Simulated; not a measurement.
**BaBi2Pd2: densities and their changes**

Space group P2_1/m. The cell comes from a database of computed structures, not from a measurement.

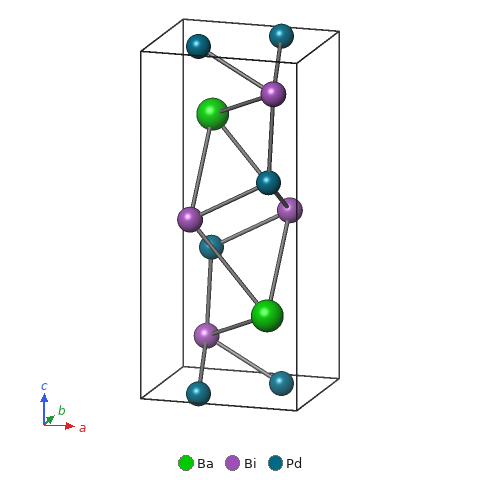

The conventional cell.

Input file:

```
crystal:
  lattice:
    - [4.9689607268, 0.0, 0.0]
    - [0.0, 4.91345421, 0.0]
    - [-0.2192649186, 0.0, 10.9148818143]
  atoms:
    - { symbol: Ba, position: [0.74307757, 0.25, 0.24109761] }
    - { symbol: Ba, position: [0.25692243, 0.75, 0.75890239] }
    - { symbol: Bi, position: [0.78206885, 0.25, 0.88053158] }
    - { symbol: Bi, position: [0.75212797, 0.75, 0.49904705] }
    - { symbol: Bi, position: [0.24787203, 0.25, 0.50095295] }
    - { symbol: Bi, position: [0.21793115, 0.75, 0.11946842] }
    - { symbol: Pd, position: [0.24912168, 0.75, 0.37552409] }
    - { symbol: Pd, position: [0.69827076, 0.75, 0.99861249] }
    - { symbol: Pd, position: [0.75087832, 0.25, 0.62447591] }
    - { symbol: Pd, position: [0.30172924, 0.25, 0.00138751] }
basis:
  ecutwfc: 420
  fft_grid_basis: typed
kpoints:
  mp_grid: { grid: [8, 8, 4] }
hamiltonian:
  xc: pbe
  pseudopotentials: { kind: paw }
scf:
  occupations: { method: gaussian, width: 0.05 }
output:
  forces: true
  stress: true
  eigenvalues: true
  bader: true
  write_density: true
  volumetric_format: npy
  elf: true
```

Run with:

```sh
dft run input.yaml --threads 2 --pin off --max-ram 4096MiB --backend cpu --events-out ev --progress --plain --runs-dir out
```

The picture shows the conventional cell (a = 4.97 Å, b = 4.91 Å, c = 10.92 Å, α = 90.00°, β = 91.15°, γ = 90.00°).

The calculation used DFT PBE, scalar-relativistic, plane waves, PAW.

Core electrons are frozen (PAW), so the maps are meaningful between the atoms, not at the nuclei.

## 1. Bonding charge

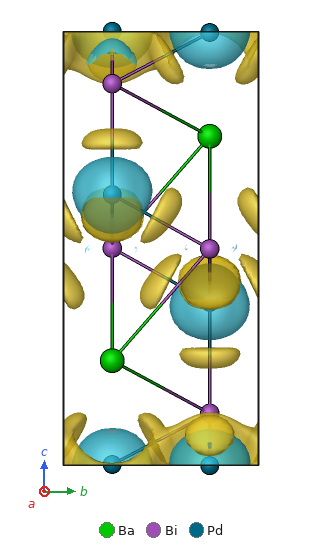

Density of the crystal less the sum of free-atom densities: yellow surfaces at +0.03 and cyan ones at −0.03 e/Å³, in the conventional cell seen along the a axis (the regions close to the nuclei are left out). Cores are masked to 1.0 Å (Ba), 0.9 Å (Bi) and 0.9 Å (Pd).

Read the map: where is density gained and where lost?

Bi–Pd (2.75 Å): Δρ is +0.05 e/Å³ at the midpoint.
Pd–Pd (3.15 Å): Δρ is +0.04 e/Å³ at the midpoint.
Ba–Pd (3.38 Å): Δρ is +0.019 e/Å³ at the midpoint.
Bi–Bi (3.48 Å): Δρ is about zero at the midpoint.
Over the whole cell, outside the masked cores, the largest gain, 0.05 e/Å³, lies 1.4 Å from a palladium nucleus and 1.4 Å from a bismuth one, and the largest loss lies at the edge of the masked core of Pd.
The rearranged charge, half the integral of |Δρ|, is about 0.23 e an atom.
Bader charges: Ba +1.24, Bi +0.02 and Pd −0.70 to −0.58 e. Among metals such charges hang on how the charge between the atoms is shared out.

## 2. States by energy

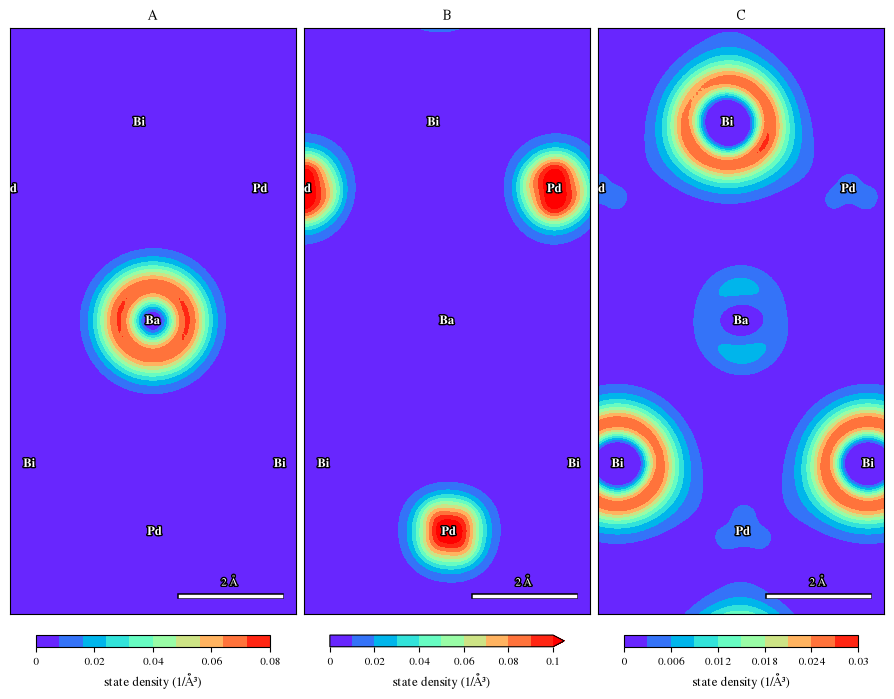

BaBi2Pd2: densities of the states in three energy windows, on the (010) plane of the conventional cell.

Match the panels to the energy ranges (zero at the Fermi level): −13.4 to −12.9 eV, −12.0 to −9.6 eV and −3.5 to −1.7 eV.

Panel A: −13.4 to −12.9 eV, a separate group of bands (semicore or deep states), mainly Ba 5p (95 %).
Panel B: −3.5 to −1.7 eV, the middle third of the occupied valence band, mainly Pd 4d (85 %) and Bi 6p (15 %).
Panel C: −12.0 to −9.6 eV, a separate group of bands, mainly Bi 6s (85 %).
The characters are Löwdin shares on a minimal set of atomic orbitals.

## 3. Change of volume

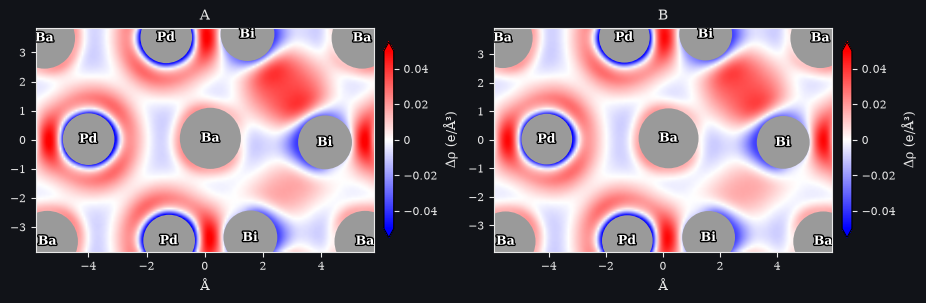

BaBi2Pd2: deformation density on the (110) plane of the conventional cell at two volumes, with the same fractional coordinates and one colour scale. Grey discs cover the cores. Panel B has 106 % of the volume of panel A.

How do bonds, bonding charge and pressure respond to this change of volume?

From A to B, Bi–Pd goes from 2.75 to 2.80 Å, and Δρ at its midpoint from +0.049 to +0.047 e/Å³. The pressure is 1.3 GPa in A and −2.2 GPa in B. The rearranged charge is 0.23 e an atom in A and 0.23 e in B.

## 4. Putting it together

The two pressures give a mean stiffness −ΔP/Δln V of about 60 GPa over this range, with the atoms held at their fractional positions.

Cost: 3 timed runs behind this (inputs of 10 atoms) took 3.4 to 3.6 min of wall time each, on 2 threads of Arm Neoverse N1. The hosts were shared, so the times are rough. The program was a development build.
